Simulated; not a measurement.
# C (Fd-3m): Co_C, q = +1, part 2 of 2

How does the lattice of C (Fd-3m) respond to Co_C at charge +1, and which states lie at the filling edge? The model is a cell of 128 host atoms with 1 C taken out and 1 Co put in.

Plane-wave PAW DFT, PBEsol; relaxation and single points of a defect supercell at fixed charge in a uniform background.

So far: Set-up; Relaxation, PBEsol.

### 3. Levels and charges at this geometry

Level of this step: plane-wave PAW DFT, PBEsol; single point of a charged defect supercell on the structure relaxed with PBEsol; PAW set soft_1.

The relaxed structure is kept and the sampling changed to a 2×2×2 shifted mesh. This run also reports how far each state near the gap is spread.

The sampling is now a 2×2×2 shifted mesh.

The input, qp1.point/input.yaml:

```yaml
crystal:
  checkpoint: "../qp1.relax.run"
  host: checkpoint
total_charge: 1
basis:
  ecutwfc: 420
  xc_grid: 2
hamiltonian:
  xc: pbesol
  pseudopotentials: { kind: paw, paw: { folder: soft_1 }, xc_functional: pbe }
kpoints:
  mp_grid: { grid: [2, 2, 2], shift: [0.5, 0.5, 0.5] }
scf:
  occupations: { method: fermi_dirac, width: 0.01 }
  max_iter: 80
output:
  forces: true
  eigenvalues: true
  charged_corrections:
    epsilon: 5.87
    static_epsilon: 5.87
    defect_position: [0.5, 0.5, 0.5]
  eigenstates: { localisation: true }
  populations: true
checkpoint:
  read: "../qp1.relax.run"
  write: "../qp1.point.run"
  compress: false
  write_wavefunctions: false
  write_every: 100000
```

Started as:

```console
> dft run input.yaml --threads 4 --pin off --max-ram 15073MiB --backend cpu --events-out ev --progress --plain --runs-dir out
```

Numbers of over 12 decimals in the logs are rounded to 6 here.

The program printed:

```text
[...]
Warning: the atoms were moved onto the symmetric positions of the space group found under crystal.symmetry.tolerance 1.0e-5 (fractional; [...]
Warning: checkpoint.read: the run can stay near the saved state's solution: 116 site(s) moved relative to the saved geometry (max |Δs| = 6.431e-6 fractional); [...]
crystal.checkpoint: the structure is that of <dir>, a `relax` run, at its step 9: its result, under pbesol at a charge of 1 e; 128 atoms read, 0 with a starting moment; crystal.structure_sha256 for this input is
[...]
Crystal: 128 atoms, lattice volume = 718.100 Å³
Basis set: ecut = 420 eV, 14163 PW (Γ), exchange–correlation on 144×144×144 points (8 copies of the dense FFT grid, shifted against one another)
Bands: 390, of which v1, the nominal top of the filled ones, is band 262 counted from 1 (261 counted from 0)
Symmetry: 6 space group operations
[...]
k-points: 2 of 8 (time reversal used)
[...]
SCF iter   6: F=-36428.665479 eV  HF=-36428.665479 eV  |F-HF|=1.75e-10  |Δ(HF+E_count)|=   8.75e-8  Δρ=1.91e-6  dr2=1.74e-8  ethr=1.91e-11  ⟨swp⟩=12.5  Hψ=3455  notcnv=0
SCF 1 converged in 6 iterations: F = -36428.665479 eV  dr2 = 1.74e-8
[...]
SCF converged after 6 iterations
Free energy (F): -36428.665479 eV
[...]
Internal energy: -36428.665479 eV  (E = F + TS)
E sigma→0 (E₀):  -36428.665479 eV
Fermi energy:    14.368289 eV
[...]
--- Forces (eV/Å), atoms counted from 1 ---
  atom   1  C      0.03270937     0.03270937     0.03270937
  atom   2  C     -0.03221641    -0.03221641    -0.03221641
  [... 50 atoms left out ...]
  atom  53  C      0.03138455     0.03145134     0.03145134
  atom  54  C     -0.19628513     0.06022638     0.06022638
  atom  55  C      0.10360756    -0.12025914    -0.04829139
  [... 21 atoms left out ...]
  atom  77  C      0.03145134     0.03138455     0.03145134
  atom  78  C      0.06022638    -0.19628513     0.06022638
  atom  79  C     -0.12025914     0.10360756    -0.04829139
  [... 4 atoms left out ...]
  atom  84  C      0.06022638     0.06022638    -0.19628513
  atom  85  Co     0.12821727     0.12821727     0.12821727
  atom  86  C     -0.05316290    -0.05316290    -0.05316290
  [... 22 atoms left out ...]
  atom 109  C     -0.04829139     0.10360756    -0.12025914
  [... 19 atoms left out ...]
  max |Σ_I F_I| component: 1.36e-5 eV/Å
--- Charged-cell corrections in eV (Makov–Payne, q = +1.000 e, ε = 5.870) ---
[...]
E_corr1          = +0.395605  (monopole, q²α_M/2εL)
[...]
--- Band table (eV) ---
[...]
--- Löwdin populations: 128 sites ---
  site symbol       q [e]
     0      C      3.9822
     1      C      3.9816
  [... 50 atoms left out ...]
    52      C      3.9940
    53      C      4.0968
    54      C      3.9932
  [... 21 atoms left out ...]
    76      C      3.9940
    77      C      4.0968
    78      C      3.9932
  [... 4 atoms left out ...]
    83      C      4.0968
    84     Co     16.1433
    85      C      4.1018
  [... 22 atoms left out ...]
   108      C      3.9932
  [... 19 atoms left out ...]
  spilling = 0.003253 (of n_electrons = 524.000000)
```

Elapsed: 58 s, on 4 threads of Arm Neoverse V1, shared host; peak memory 2.9 GiB; 3.8 min of CPU time.

Under PBEsol at a 2×2×2 shifted mesh the largest force component on this structure is 0.20 eV/Å, so it isn't at rest in these settings.

From eigenstates.tsv, first k-point; energies on the run's zero. The participation number counts the atoms that a state is spread over, of 128; bands count from 0.

| spin | band | energy (eV) | occupation | participation | largest share on | share |
| --- | --- | --- | --- | --- | --- | --- |
| both | 256 | 12.386 | 2.00 | 38.6 | Co85 | 0.14 |
| both | 257 | 12.570 | 2.00 | 3.1 | Co85 | 0.57 |
| both | 258 | 12.570 | 2.00 | 3.1 | Co85 | 0.57 |
| both | 259 | 12.901 | 2.00 | 115.7 | Co85 | 0.02 |
| both | 260 | 13.358 | 2.00 | 113.5 | Co85 | 0.02 |
| both | 261 | 13.358 | 2.00 | 113.5 | Co85 | 0.02 |
| both | 262 | 15.621 | 0.00 | 5.8 | Co85 | 0.35 |
| both | 263 | 15.808 | 0.00 | 6.7 | Co85 | 0.33 |
| both | 264 | 15.808 | 0.00 | 6.7 | Co85 | 0.33 |
| both | 265 | 18.290 | 0.00 | 121.1 | C77 | 0.01 |
| both | 266 | 18.290 | 0.00 | 121.1 | C31 | 0.01 |

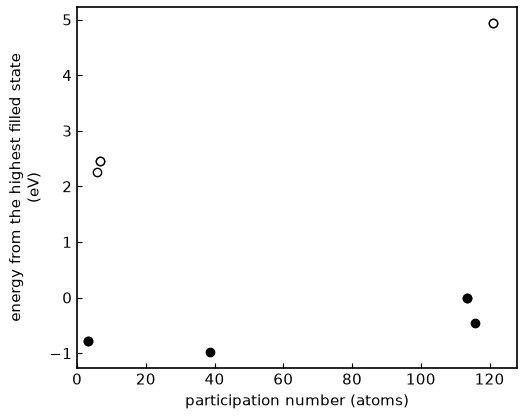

States next to the filling edge at the first k-point: energy against spread. Filled marks are occupied, open marks empty.

Under PBEsol at the first k-point of a 2×2×2 shifted mesh, the highest filled state is spread over 113 of 128 atoms, and the lowest empty one, 2.26 eV above it, is spread over 6 of 128 atoms.

Valence electrons by atom (Löwdin), nearest atoms first, with the excess over far atoms of the same element, which can also hold differences between inequivalent host sites (the log counts sites from 0):

| atom | distance from the centre (Å) | electrons | excess |
| --- | --- | --- | --- |
| Co85 | 0.01 | 16.143 | - |
| C86 | 1.73 | 4.102 | 0.120 |
| C78 | 1.74 | 4.097 | 0.115 |
| C54 | 1.74 | 4.097 | 0.115 |
| C84 | 1.74 | 4.097 | 0.115 |
| C77 | 2.54 | 3.994 | 0.012 |
| C79 | 2.54 | 3.993 | 0.011 |
| C53 | 2.54 | 3.994 | 0.012 |

### 4. Summary of results

- charge: +1
- total moment: none, the run has no spin polarisation
- energy gained in the first finished relaxation of this state as set up: 12.05 eV, from the randomly displaced start
- largest displacement from the ideal sites: 0.20 Å
- neighbours of Co85: C 1.73, C 1.73, C 1.73, C 1.74, C 2.53, C 2.53, C 2.53, C 2.54, C 2.54, C 2.54, C 2.54, C 2.54, C 2.54, C 2.55 Å
- correction by place-levels, image charge and alignment (PBEsol): 0.52 eV
- move of Co85 off its site: 0.02 Å
- highest filled state at the first k-point: spread over 113 of 128 atoms
- lowest empty state at the first k-point: 2.26 eV above it, spread over 6 of 128 atoms

In words: At charge +1 the cell relaxes by 12.05 eV from its start (a figure that depends in part on that start) in its first finished relaxation; after the last one (PBEsol) atoms stand up to 0.20 Å from the ideal sites; at the first k-point the highest filled state is spread over 113 of 128 atoms and the lowest empty one lies 2.26 eV above it. place-levels (PBEsol) holds charge +1 at 0 μB (lowest) and 2 μB (2.23 eV over the lowest), and puts (+1/0) at 1.62 eV above the valence top, with a gap of 4.02 eV. The energy fell by 12.051 eV from the randomly displaced start; against the sites as typed, C84 ends farthest off, by 0.20 Å, once the mean shift is taken out. Against a neutral run at the same places, place-levels reads the difference in charge as narrow (1.23 Å where it is widest against the cell, wide from 1.42 Å); the carrier so read can be that of either run. Keep in mind: PBEsol makes the gap too small and tends to spread out bound carriers; force components of up to 0.20 eV/Å remain in a run at the final settings.

[Logs are printed without paths, hosts, clocks, repeated set-up lines and the standing remarks that a program may print on its own settings, such as how far it seeks lower states.]

[Hosts, paths, dates, database ids (printed as entryN), source tags and the programs' standing remarks are cut or masked in the printed files.]

[A defect's name tells the site on which it was built; relaxed atoms can leave that site.]

[For some hosts the program warned that the k-mesh of the response run may be too coarse for force constants and the static dielectric constant; such warnings are not shown here.]
